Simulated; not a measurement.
# SbPd3: a response run at many settings, part 3 of 4

Aim: for SbPd3, find the equilibrium cell, tighten the relaxation for response calculations and test how the response depends on the settings, sound and unsound.

DFT PBEsol, scalar-relativistic, plane waves, PAW. The steps go on from the part before.

## 5. Relaxing to 0.001 eV/Å, with the smearing for a metal

The response runs start from a cell at rest, found with their own mesh and filling of the bands.

Contents of input.yaml:

```yaml
crystal:
  lattice:
    - [0.0, 3.1673941762, 3.1673941762]
    - [3.1673941762, 0.0, 3.1673941762]
    - [3.1673941762, 3.1673941762, 0.0]
  atoms:
    - { symbol: Sb, position: [0.5, 0.5, 0.5] }
    - { symbol: Pd, position: [0.75, 0.75, 0.75] }
    - { symbol: Pd, position: [0.25, 0.25, 0.25] }
    - { symbol: Pd, position: [0.0, 0.0, 0.0] }
basis:
  ecutwfc: 420
kpoints:
  mp_grid: { grid: [12, 12, 12] }
hamiltonian:
  xc: pbesol
scf:
  occupations: { method: fermi_dirac, width: 0.15 }
output:
  forces: true
  stress: true
  eigenvalues: true
  write_density: true
  write_potential: true
  elf: true
  volumetric_format: npy
relax:
  adjacent_minimum: "off"
  f_tol: 0.001
  max_steps: 60
  cell: { stress_tol: 0.01 }
```

Started as:

```sh
$ dft run input.yaml --threads 1 --pin off --max-ram 2560MiB --backend cpu --events-out ev --progress --plain --runs-dir out
```

What it wrote:

```text
Warning: RAYON_NUM_THREADS=1 ignored (pool sized by the plan → 1); use --threads N
band count auto-derived: 43 (N_el = 69.0; filled up to band 35; 42 by the electrons, moments and atoms)
Engine: dft, x86_64-unknown-linux-gnu
Pseudopotentials: kind: paw
Pseudopotential: Sb, paw, valence charge 15, recommended cutoff 420 eV (normal), Sb.paw
Pseudopotential: Pd, paw, valence charge 18, recommended cutoff 420 eV (normal), Pd.paw
Functional definition: PBEsol
  exchange = pbesol_x
  correlation = pbesol_c
Crystal: 4 atoms, lattice volume = 63.553 Å³
Basis set: ecut = 420 eV, 1243 PW (Γ), exchange–correlation on 60×60×60 points (8 copies of the dense FFT grid, shifted against one another)
Bands: 43, of which v1, the nominal top of the filled ones, is band 35 counted from 1 (34 counted from 0)
Symmetry: 48 space group operations
Space group: Fm-3m (ITA 225), of the structure as read, at distance tolerance 4.0e-5 Å
k-points: 72 of 1728
Non-local potential: Sb, projectors of the file, l = 0: 2, l = 1: 2, l = 2: 2, l = 3: 2
Non-local potential: Pd, projectors of the file, l = 0: 2, l = 1: 2, l = 2: 2, l = 3: 1
PAW form: soft (Blöchl's): semilocal exchange-correlation on the pseudo side does not see the compensation charge
PAW frozen core: Sb, regenerated for the run's functional, and the local potential with it (the file was generated under x = pbe(κ = 0.804, μ = 0.2195149727645171), c = pbe(β = 0.06672455060314922))
PAW frozen core: Pd, regenerated for the run's functional, and the local potential with it (the file was generated under x = pbe(κ = 0.804, μ = 0.2195149727645171), c = pbe(β = 0.06672455060314922))
PAW one-centre angular grid: Sb, 590 points (default); XC on 64 Gauss nodes
PAW one-centre angular grid: Pd, 590 points (default); XC on 64 Gauss nodes
Initial density: superposition of atomic densities (neutral atoms: chi_scale 0, normalization atom), corrected by the library's trained network
Initial wavefunctions: pseudopotential atomic-orbital guess
Functional: x = pbesol(κ = 0.804, μ = 0.12345679012345678), c = pbesol(β = 0.046)
SCF iter   1: F=—  HF=-27129.662584 eV  |F-HF|=—  |Δ(HF+E_count)|=         —  Δρ=1.28e-2  dr2=1.08e-1  ethr=1.77e-3  ⟨swp⟩=6.3  Hψ=12166  notcnv=0  defer=28
preconditioner: auto → Kerker (q_TF=auto, 2.766 Å⁻¹)  [metal: Δε(μ)=0.032 eV  Ē_g=15.248 eV  σ=0.150 eV  W_gap=0.05  n_scr=14 (ndim 8)  ℏωp=31.2 eV  f_vac=0.000  D(μ)=2.09/eV (n_scr^D=14)]
SCF iter   2: F=—  HF=-27129.641443 eV  |F-HF|=—  |Δ(HF+E_count)|=   2.11e-2  Δρ=5.26e-3  dr2=2.02e-2  ethr=1.57e-4  ⟨swp⟩=1.0  Hψ=3673  notcnv=0  defer=28
SCF iter   3: F=—  HF=-27129.637074 eV  |F-HF|=—  |Δ(HF+E_count)|=   4.37e-3  Δρ=1.02e-3  dr2=6.30e-4  ethr=2.92e-5  ⟨swp⟩=2.0  Hψ=3900  notcnv=0  defer=29
SCF iter   4: F=—  HF=-27129.636957 eV  |F-HF|=—  |Δ(HF+E_count)|=   1.17e-4  Δρ=1.69e-4  dr2=3.09e-5  ethr=9.13e-7  ⟨swp⟩=2.5  Hψ=5017  notcnv=0  defer=29
SCF iter   5: F=—  HF=-27129.636947 eV  |F-HF|=—  |Δ(HF+E_count)|=   1.05e-5  Δρ=4.93e-5  dr2=1.61e-6  ethr=4.48e-8  ⟨swp⟩=2.0  Hψ=3932  notcnv=0  defer=29
SCF iter   6: F=-27129.636946 eV  HF=-27129.636946 eV  |F-HF|=6.56e-8  |Δ(HF+E_count)|=   5.41e-7  Δρ=1.17e-5  dr2=8.80e-8  ethr=1.45e-10  ⟨swp⟩=10.5  Hψ=22439  notcnv=0
SCF 1 converged in 6 iterations: F = -27129.636946 eV  dr2 = 8.80e-8
relax step   1: F+E_penalty+E_count = -27129.63694627 eV  Δ(F+E_penalty+E_count) = +0.000e0 eV  max|allowed force component| = 4.163e-17 eV/Å  Δτ_max = 0.0000 Å  P = +0.519 GPa  Ω = 63.553 Å³  (6 SCF iters, dr2 threshold 1.00e-7 eV, accepted)
Crystal: 4 atoms, lattice volume = 63.988 Å³
Initial density: handed on by an earlier stage of this run
Initial wavefunctions: those handed on with the density
iter 1 solved again at ethr=6.95e-7 eV; its pass at ethr=3.10e-3 eV (dr2=4.80e-4 eV) is discarded
SCF iter   1: F=—  HF=-27129.636753 eV  |F-HF|=—  |Δ(HF+E_count)|=         —  Δρ=7.87e-4  dr2=5.81e-4  ethr=6.95e-7  ⟨swp⟩=2.0  Hψ=13268  notcnv=0
preconditioner: auto → Kerker (q_TF=auto, 2.763 Å⁻¹)  [metal: Δε(μ)=0.011 eV  Ē_g=15.239 eV  σ=0.150 eV  W_gap=0.02  n_scr=14 (ndim 8)  ℏωp=31.1 eV  f_vac=0.000  D(μ)=2.05/eV (n_scr^D=14)]
SCF iter   2: F=—  HF=-27129.636668 eV  |F-HF|=—  |Δ(HF+E_count)|=   8.55e-5  Δρ=4.35e-4  dr2=1.84e-4  ethr=6.95e-7  ⟨swp⟩=1.0  Hψ=3096  notcnv=0
SCF iter   3: F=—  HF=-27129.636618 eV  |F-HF|=—  |Δ(HF+E_count)|=   4.97e-5  Δρ=9.10e-5  dr2=1.12e-5  ethr=2.67e-7  ⟨swp⟩=1.2  Hψ=3122  notcnv=0
SCF iter   4: F=—  HF=-27129.636615 eV  |F-HF|=—  |Δ(HF+E_count)|=   2.63e-6  Δρ=2.50e-5  dr2=4.05e-7  ethr=1.62e-8  ⟨swp⟩=2.0  Hψ=3862  notcnv=0
iter 5 did not close the SCF: its close was put off for the readings that it lacked (scf_convergence_deferred on its scf_iter line)
SCF iter   5: F=-27129.636615 eV  HF=-27129.636615 eV  |F-HF|=6.73e-9  |Δ(HF+E_count)|=   8.85e-8  Δρ=4.18e-6  dr2=1.14e-8  ethr=5.87e-10  ⟨swp⟩=2.1  Hψ=4297  notcnv=0
SCF iter   6: F=-27129.636615 eV  HF=-27129.636615 eV  |F-HF|=1.53e-10  |Δ(HF+E_count)|=   2.47e-9  Δρ=8.26e-7  dr2=3.51e-10  ethr=1.66e-11  ⟨swp⟩=5.0  Hψ=16104  notcnv=0
SCF 2 converged in 6 iterations: F = -27129.636615 eV  dr2 = 3.51e-10
relax step   2: F+E_penalty+E_count = -27129.63661538 eV  Δ(F+E_penalty+E_count) = +3.309e-4 eV  max|allowed force component| = 1.897e-16 eV/Å  Δτ_max = 0.0000 Å  P = -0.631 GPa  Ω = 63.988 Å³  energy of the carried Pulay correction = -1.677e-4 eV  (6 SCF iters, dr2 threshold 4.00e-7 eV, rejected (line search))
Crystal: 4 atoms, lattice volume = 63.748 Å³
iter 1 solved again at ethr=2.21e-7 eV; its pass at ethr=3.10e-3 eV (dr2=1.53e-4 eV) is discarded
SCF iter   1: F=—  HF=-27129.637226 eV  |F-HF|=—  |Δ(HF+E_count)|=         —  Δρ=4.32e-4  dr2=1.76e-4  ethr=2.21e-7  ⟨swp⟩=2.0  Hψ=12656  notcnv=0
preconditioner: auto → Kerker (q_TF=auto, 2.765 Å⁻¹)  [metal: Δε(μ)=0.017 eV  Ē_g=15.268 eV  σ=0.150 eV  W_gap=0.03  n_scr=14 (ndim 8)  ℏωp=31.2 eV  f_vac=0.000  D(μ)=2.04/eV (n_scr^D=14)]
SCF iter   2: F=—  HF=-27129.637202 eV  |F-HF|=—  |Δ(HF+E_count)|=   2.35e-5  Δρ=2.39e-4  dr2=5.57e-5  ethr=2.21e-7  ⟨swp⟩=1.0  Hψ=3096  notcnv=0
SCF iter   3: F=—  HF=-27129.637181 eV  |F-HF|=—  |Δ(HF+E_count)|=   2.11e-5  Δρ=5.04e-5  dr2=3.44e-6  ethr=8.08e-8  ⟨swp⟩=1.2  Hψ=3122  notcnv=0
SCF iter   4: F=—  HF=-27129.637184 eV  |F-HF|=—  |Δ(HF+E_count)|=   2.35e-6  Δρ=1.39e-5  dr2=1.26e-7  ethr=4.99e-9  ⟨swp⟩=2.0  Hψ=3843  notcnv=0
SCF iter   5: F=—  HF=-27129.637184 eV  |F-HF|=—  |Δ(HF+E_count)|=   2.82e-8  Δρ=2.32e-6  dr2=3.34e-9  ethr=1.82e-10  ⟨swp⟩=2.1  Hψ=4292  notcnv=0
SCF iter   6: F=—  HF=-27129.637184 eV  |F-HF|=—  |Δ(HF+E_count)|=  7.06e-10  Δρ=4.82e-7  dr2=1.23e-10  ethr=4.84e-12  ⟨swp⟩=2.5  Hψ=4227  notcnv=0
SCF iter   7: F=—  HF=-27129.637184 eV  |F-HF|=—  |Δ(HF+E_count)|=  1.46e-11  Δρ=1.31e-7  dr2=7.22e-12  ethr=1.00e-12  ⟨swp⟩=2.0  Hψ=3471  notcnv=0
SCF iter   8: F=-27129.637184 eV  HF=-27129.637184 eV  |F-HF|=7.28e-12  |Δ(HF+E_count)|=  7.28e-12  Δρ=2.66e-8  dr2=3.23e-13  ethr=1.00e-12  ⟨swp⟩=5.0  Hψ=11410  notcnv=0
SCF 3 converged in 8 iterations: F = -27129.637184 eV  dr2 = 3.23e-13
relax step   3: F+E_penalty+E_count = -27129.63718351 eV  Δ(F+E_penalty+E_count) = -2.372e-4 eV  max|allowed force component| = 1.156e-16 eV/Å  Δτ_max = 0.0000 Å  P = -0.004 GPa  Ω = 63.748 Å³  energy of the carried Pulay correction = -7.553e-5 eV  (8 SCF iters, accepted)
Initial wavefunctions: pseudopotential atomic-orbital guess (no wavefunctions were taken with the density)
iter 1 solved again at ethr=1.04e-8 eV; its pass at ethr=3.10e-3 eV (dr2=7.16e-6 eV) is discarded
SCF iter   1: F=—  HF=-27129.637267 eV  |F-HF|=—  |Δ(HF+E_count)|=         —  Δρ=5.56e-6  dr2=3.30e-9  ethr=1.04e-8  ⟨swp⟩=4.1  Hψ=20606  notcnv=0
preconditioner: auto → Kerker (q_TF=auto, 2.765 Å⁻¹)  [metal: Δε(μ)=0.021 eV  Ē_g=15.269 eV  σ=0.150 eV  W_gap=0.03  n_scr=14 (ndim 8)  ℏωp=31.2 eV  f_vac=0.000  D(μ)=2.04/eV (n_scr^D=14)]
SCF iter   2: F=—  HF=-27129.637264 eV  |F-HF|=—  |Δ(HF+E_count)|=   2.42e-6  Δρ=2.82e-6  dr2=7.91e-10  ethr=4.78e-12  ⟨swp⟩=2.5  Hψ=5868  notcnv=0
SCF iter   3: F=—  HF=-27129.637264 eV  |F-HF|=—  |Δ(HF+E_count)|=  4.07e-10  Δρ=4.35e-7  dr2=3.90e-11  ethr=1.15e-12  ⟨swp⟩=2.2  Hψ=5604  notcnv=0
iter 4 did not close the SCF: its close was put off for the readings that it lacked (scf_convergence_deferred on its scf_iter line)
SCF iter   4: F=-27129.637264 eV  HF=-27129.637264 eV  |F-HF|=3.64e-12  |Δ(HF+E_count)|=  1.09e-11  Δρ=4.10e-8  dr2=1.20e-12  ethr=1.00e-12  ⟨swp⟩=1.0  Hψ=3096  notcnv=0
iter 5 did not close the SCF: its close was put off for the readings that it lacked (scf_convergence_deferred on its scf_iter line)
SCF iter   5: F=-27129.637264 eV  HF=-27129.637264 eV  |F-HF|=0.00e0  |Δ(HF+E_count)|=  3.64e-12  Δρ=1.36e-8  dr2=2.05e-13  ethr=1.00e-12  ⟨swp⟩=1.0  Hψ=3096  notcnv=0
iter 6 did not close the SCF: its close was put off for the readings that it lacked (scf_convergence_deferred on its scf_iter line)
SCF iter   6: F=-27129.637264 eV  HF=-27129.637264 eV  |F-HF|=7.28e-12  |Δ(HF+E_count)|=  7.28e-12  Δρ=4.62e-9  dr2=2.41e-14  ethr=1.00e-12  ⟨swp⟩=1.0  Hψ=3096  notcnv=0
iter 7 did not close the SCF: its close was put off for the readings that it lacked (scf_convergence_deferred on its scf_iter line)
SCF iter   7: F=-27129.637264 eV  HF=-27129.637264 eV  |F-HF|=7.28e-12  |Δ(HF+E_count)|=  7.28e-12  Δρ=1.10e-9  dr2=4.73e-16  ethr=1.00e-12  ⟨swp⟩=1.0  Hψ=3096  notcnv=0
SCF iter   8: F=-27129.637264 eV  HF=-27129.637264 eV  |F-HF|=0.00e0  |Δ(HF+E_count)|=    0.00e0  Δρ=1.23e-10  dr2=6.97e-18  ethr=1.00e-12  ⟨swp⟩=2.1  Hψ=7694  notcnv=0
SCF 4 converged in 8 iterations: F = -27129.637264 eV  dr2 = 6.97e-18
relax step   4: F+E_penalty+E_count = -27129.63726414 eV  Δ(F+E_penalty+E_count) = -8.063e-5 eV  max|allowed force component| = 9.483e-17 eV/Å  Δτ_max = 0.0000 Å  P = -0.006 GPa  Ω = 63.748 Å³  stress off target by 6.18e-3 GPa  SCF on the basis re-selected at this cell (its energy is not comparable with the rows above)  (8 SCF iters)
basis re-selected at this cell: Δ(F+E_penalty+E_count) = -8.063e-5 eV, ΔP = -0.002 GPa vs the last step (what re-selecting the basis moved, of the pressure what is left beyond the Pulay correction that the steps carried, after the strain that the cell walked since its last selection, with what the two solves' SCF thresholds leave and, on support functions, any second-order correction that the steps lacked; it is no measure of the basis error at this ecutwfc). This SCF's stress stands 6.18e-3 GPa from its target on what of the cell is left free (relax.cell.stress_tol is 1.00e-2 GPa) and its largest allowed force component is 9.48e-17 eV/Å (relax.f_tol is 1.00e-3 eV/Å): within both
SCF converged after 8 iterations
Free energy (F): -27129.637264 eV
Harris-Foulkes:  -27129.637264 eV  (|F-HF|=0.00e0)
Internal energy: -27129.487002 eV  (E = F + TS)
E sigma→0 (E₀):  -27129.562133 eV
Entropy (-TS):   -0.150262 eV (-37.566 meV/atom)
Fermi energy:    19.286469 eV
--- Per-component energies (eV) ---
  E_band       = -495.023306
  E_kinetic    = 1756.260610
  E_local      = -6641.099103  (includes V_loc(G=0)·N_el)
  E_nonlocal   = 1027.291462
  E_hartree    = 2794.083972
  E_xc         = -642.679484
  E_vxc        = -733.156083  (∫ρ·V_xc dr)
  E_paw        = -15560.213176  (= ΣΔE_a)
  E_vpaw       = -1492.488774  (= ΣTr[D̂ρ^β])
  E_aug_tail   = 0.000637  (compensation charges beyond the density's cutoff)
  E_ewald      = -9864.371350
  E_core_change = 1.239429  (= ΣΔE_core)
  E_smearing   = -0.150262  (= −TS)
  E_closure    = 0.000000  (closes the sum)
  Σ components = -27129.637264   (vs F -27129.637264, Δ=0.00e0)
--- Forces (eV/Å), atoms counted from 1 ---
  atom   1  Sb     0.00000000    -0.00000000     0.00000000
  atom   2  Pd     0.00000000    -0.00000000    -0.00000000
  atom   3  Pd    -0.00000000     0.00000000     0.00000000
  atom   4  Pd     0.00000000     0.00000000     0.00000000
  max |Σ_I F_I| component: 2.78e-17 eV/Å
--- Stress (GPa, compression-positive) ---
       -0.006180       0.000000       0.000000
        0.000000      -0.006180       0.000000
        0.000000       0.000000      -0.006180
  P = ⅓ Tr σ = -0.0062 GPa (-0.062 kbar)
--- Band table (eV; the first three rows and the last of 72) ---
  k-point 0: bands = ["-65.1809", "-65.1722", "-64.6396", "-30.9774", "-30.9774", "-30.9774", "-30.9523", "-30.9523", "-30.9523", "-30.4127", "-30.4127", "-30.4127", "-10.1548", "-10.1548", "-10.1548", "-10.1346", "-10.1346", "7.4404", "13.8692", "13.8692", "13.8692", "14.3431", "14.3431", "15.7752", "15.7752", "15.7752", "17.5113", "17.5113", "17.5113", "17.8283", "17.8283", "17.9686", "17.9686", "19.2974", "21.7261", "21.7261", "21.7261", "24.7464", "24.7464", "24.7464", "25.8205", "26.7361", "26.7361"]
  k-point 1: bands = ["-65.1807", "-65.1723", "-64.6397", "-30.9789", "-30.9773", "-30.9773", "-30.9526", "-30.9526", "-30.9505", "-30.4131", "-30.4123", "-30.4123", "-10.1550", "-10.1548", "-10.1548", "-10.1345", "-10.1345", "7.5048", "13.7840", "13.8316", "13.8316", "14.4457", "14.4457", "15.7600", "15.7600", "15.7994", "17.2969", "17.3869", "17.3869", "17.8841", "17.8841", "17.9533", "17.9533", "19.3823", "21.7335", "21.7335", "21.8281", "24.0032", "24.6781", "24.6781", "26.1345", "26.8241", "26.8241"]
  k-point 2: bands = ["-65.1802", "-65.1727", "-64.6399", "-30.9812", "-30.9773", "-30.9773", "-30.9536", "-30.9536", "-30.9475", "-30.4141", "-30.4115", "-30.4115", "-10.1556", "-10.1547", "-10.1547", "-10.1342", "-10.1342", "7.6892", "13.5787", "13.7860", "13.7860", "14.6725", "14.6725", "15.7227", "15.7227", "15.7871", "16.8358", "17.1358", "17.1358", "17.8941", "17.8941", "17.9615", "17.9615", "19.6301", "21.6279", "21.7509", "21.7509", "23.4828", "24.4844", "24.4844", "26.2994", "27.1127", "27.1127"]
  k-point 71: bands = ["-65.1759", "-65.1759", "-64.6410", "-31.0073", "-30.9832", "-30.9706", "-30.9706", "-30.9332", "-30.9328", "-30.4143", "-30.4143", "-30.4029", "-10.1572", "-10.1572", "-10.1541", "-10.1340", "-10.1322", "8.8694", "13.4092", "13.4092", "14.5724", "14.8585", "15.4028", "15.5036", "15.5036", "15.9114", "15.9114", "16.6508", "16.6534", "17.4541", "17.7376", "17.7445", "17.7445", "18.2970", "18.2970", "18.4892", "23.9622", "24.9084", "25.6359", "25.6359", "29.5117", "29.5117", "30.7672"]
--- Relaxed structure (3 steps of the walk, 2 accepted, 1 SCFs on fresh bases) ---
  F+E_penalty+E_count = -27129.63726414 eV   max|allowed force component| = 9.483e-17 eV/Å   (the final SCF, on the basis selected at the relaxed cell)
  cell:  # Å, volume = 63.7484 Å³
    - [7.643058049343386e-35, 3.170635576032208, 3.170635576032208]
    - [3.170635576032208, 0.0, 3.170635576032208]
    - [3.170635576032208, 3.170635576032208, -1.7833802115134564e-34]
  atoms:
    - { symbol: Sb, position: [0.5, 0.5, 0.5] }
    - { symbol: Pd, position: [0.7500000000000001, 0.7500000000000001, 0.7500000000000001] }
    - { symbol: Pd, position: [0.25, 0.25, 0.25] }
    - { symbol: Pd, position: [-1.6091914114966156e-35, 2.1317332720564025e-35, 1.6685711683784098e-35] }
```

It took 31 s on 1 thread of Intel Xeon Platinum 8488C (Sapphire Rapids), shared host; peak memory 0.58 GiB.

The steps of the relaxation:

```
step  E - E(step 1) (eV/cell)  largest force component (eV/Å)  pressure (GPa)  volume (Å³)
   1                   0.0000                          0.0000            0.52        63.55
   2                   0.0003                          0.0000           -0.63        63.99
   3                  -0.0002                          0.0000            0.00        63.75
   4                  -0.0003                          0.0000           -0.01        63.75
```

Step 1 is the start. Step 4 repeats the geometry before it on a plane-wave basis chosen anew for that cell, so its energy need not be comparable with the rows above. Step 2 was tried and not accepted.

Lengths and angles in the start's conventional setting:

|  | before | after | change |
| --- | --- | --- | --- |
| a (Å) | 6.335 | 6.341 | +0.1 % |
| b (Å) | 6.335 | 6.341 | +0.1 % |
| c (Å) | 6.335 | 6.341 | +0.1 % |
| volume (Å³/atom) | 15.89 | 15.94 | +0.3 % |
| shortest distance (Å) | 2.743 | 2.746 | +0.1 % |
| space group (0.01 Å) | Fm-3m | Fm-3m | same |

Forces and stress were held to the start's 48 operations: a distortion of lower symmetry was not tested.

Axes a, b and c in the maps are those of this run's conventional cell (a, b, c = 6.341, 6.341, 6.341 Å).

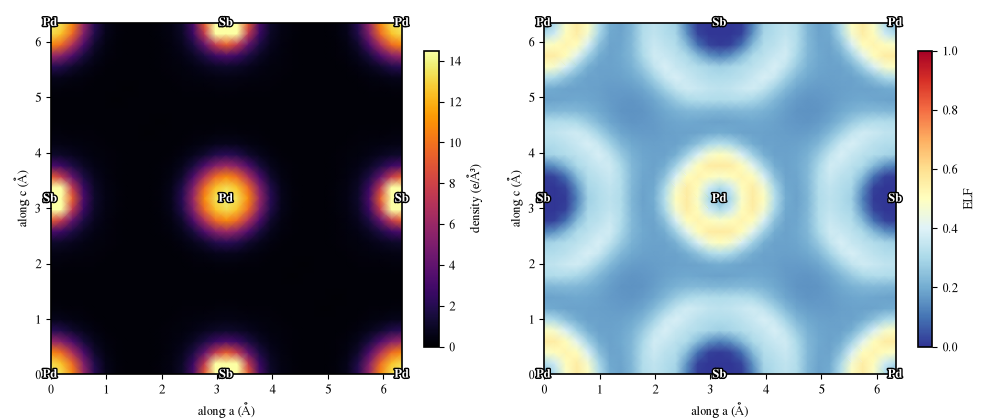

Density (left) and ELF (right) in a lattice plane of the grid's cell (edges 6.34 and 6.34 Å, at 0.000 of the third edge), which holds Sb and Pd. Only atoms in the plane are labelled; the density scale stops at 14.50 e/Å³. Both are smooth fields of the valence electrons: close to the nuclei they are not physical.

## 6. The reference run: phonons at Γ

Contents of input.yaml:

```yaml
crystal:
  lattice:
    - [0.0, 3.170635576, 3.170635576]
    - [3.170635576, 0.0, 3.170635576]
    - [3.170635576, 3.170635576, 0.0]
  atoms:
    - { symbol: Sb, position: [0.5, 0.5, 0.5] }
    - { symbol: Pd, position: [0.75, 0.75, 0.75] }
    - { symbol: Pd, position: [0.25, 0.25, 0.25] }
    - { symbol: Pd, position: [0.0, 0.0, 0.0] }
basis:
  ecutwfc: 420
kpoints:
  mp_grid: { grid: [12, 12, 12] }
hamiltonian:
  xc: pbesol
scf:
  occupations: { method: fermi_dirac, width: 0.15 }
output:
  eigenvalues: true
phonons:
  method: dfpt
```

Started as:

```sh
$ dft run input.yaml --threads 1 --pin off --max-ram 2560MiB --backend cpu --events-out ev --progress --plain --runs-dir out
```

What it wrote (excerpt; [...] marks lines left out):

```text
Warning: RAYON_NUM_THREADS=1 ignored (pool sized by the plan → 1); use --threads N
band count auto-derived: 43 (N_el = 69.0; filled up to band 35; 42 by the electrons, moments and atoms)
zone centre: on kpoints.mp_grid the ground state, and the responses unless they are solved on pairs of k-points, stand on 163 of the mesh's 1728 k-points, reduced under 8 symmetry operations, with k and −k counted as one. Each operation leaves every solved displacement unchanged or reverses it
[...]
  k mesh reduced under 8 symmetry operations, with k and −k counted as one. Each operation leaves every solved displacement unchanged or reverses it
  ASR residual: 4.683e-4 → 0.000e0 eV/Å²; symmetrization residual: 1.312e-5 eV/Å²
  ASR residual per site (eV/Å²): 1.70e-5 4.07e-4 4.07e-4 4.68e-4
  Γ frequencies (cm⁻¹): 0.00 0.00 0.00 130.42 130.42 130.42 131.99 131.99 131.99 183.63 183.63 183.63
  non-analytic LO–TO correction: not included (Born effective charges unavailable; polar crystals: no LO–TO splitting at Γ)
```

It took 2 min on 1 thread of Intel Xeon Platinum 8488C (Sapphire Rapids), shared host; peak memory 1.6 GiB.

Optical levels at the zone centre, without the three acoustic modes (i: imaginary):

```
cm⁻¹  modes
 130      3
 132      3
 184      3
```

## 7. Changed: cutoff 600 eV

input.yaml, as its differences from that of step 6:

```diff
@@ -11,3 +11,3 @@
 basis:
-  ecutwfc: 420
+  ecutwfc: 600
 kpoints:
```

Started as:

```sh
$ dft run input.yaml --threads 1 --pin off --max-ram 2560MiB --backend cpu --events-out ev --progress --plain --runs-dir out
```

What it wrote (excerpt; [...] marks lines left out):

```text
[...]
the response loops of the zone centre start from zero, take more passes and end by a threshold: the memory limit or budget leaves too little room for the subspace of the ground state's own states beside the solves, or none could be made (phonons.method)
SCF converged after 10 iterations
Free energy (F): -27129.645555 eV
[...]
E sigma→0 (E₀):  -27129.570424 eV
Entropy (-TS):   -0.150262 eV (-37.566 meV/atom)
[...]
  k mesh reduced under 8 symmetry operations, with k and −k counted as one. Each operation leaves every solved displacement unchanged or reverses it
  ASR residual: 4.875e-4 → 0.000e0 eV/Å²; symmetrization residual: 2.083e-4 eV/Å²
  ASR residual per site (eV/Å²): 4.87e-4 6.63e-5 6.63e-5 3.84e-4
  Γ frequencies (cm⁻¹): 0.00 0.00 0.00 130.35 130.35 130.35 131.93 131.93 131.93 183.50 183.50 183.50
  non-analytic LO–TO correction: not included (Born effective charges unavailable; polar crystals: no LO–TO splitting at Γ)
```

Wall time 4.8 min (1 thread of Intel Xeon Platinum 8488C (Sapphire Rapids), shared host); peak memory 2 GiB.

## 8. Trial: occupations fermi-dirac, width 0.05 eV

input.yaml, as its differences from that of step 7:

```diff
@@ -11,3 +11,3 @@
 basis:
-  ecutwfc: 600
+  ecutwfc: 420
 kpoints:
@@ -17,3 +17,3 @@
 scf:
-  occupations: { method: fermi_dirac, width: 0.15 }
+  occupations: { method: fermi_dirac, width: 0.05 }
 output:
```

Started as:

```sh
$ dft run input.yaml --threads 1 --pin off --max-ram 2560MiB --backend cpu --events-out ev --progress --plain --runs-dir out
```

What it wrote (excerpt; [...] marks lines left out):

```text
[...]
SCF converged after 10 iterations
Free energy (F): -27129.569467 eV
[...]
E sigma→0 (E₀):  -27129.560727 eV
Entropy (-TS):   -0.017479 eV (-4.370 meV/atom)
Fermi energy:    19.286737 eV
[...]
--- Band table (eV; the first three rows and the last of 163) ---
[...]
--- Phonons (Γ-DFPT): 3 representative perturbations + reference, on 163 of 1728 k-points (Σ response iterations 9) ---
  k mesh reduced under 8 symmetry operations, with k and −k counted as one. Each operation leaves every solved displacement unchanged or reverses it
  ASR residual: 2.392e-4 → 0.000e0 eV/Å²; symmetrization residual: 1.255e-5 eV/Å²
  ASR residual per site (eV/Å²): 4.32e-6 2.39e-4 2.39e-4 1.97e-4
  Γ frequencies (cm⁻¹): 0.00 0.00 0.00 131.45 131.45 131.45 132.86 132.86 132.86 184.38 184.38 184.38
  non-analytic LO–TO correction: not included (Born effective charges unavailable; polar crystals: no LO–TO splitting at Γ)
```

Wall time 2 min (1 thread of Intel Xeon Platinum 8488C (Sapphire Rapids), shared host); peak memory 1.6 GiB.

[end of part 3 of 4]
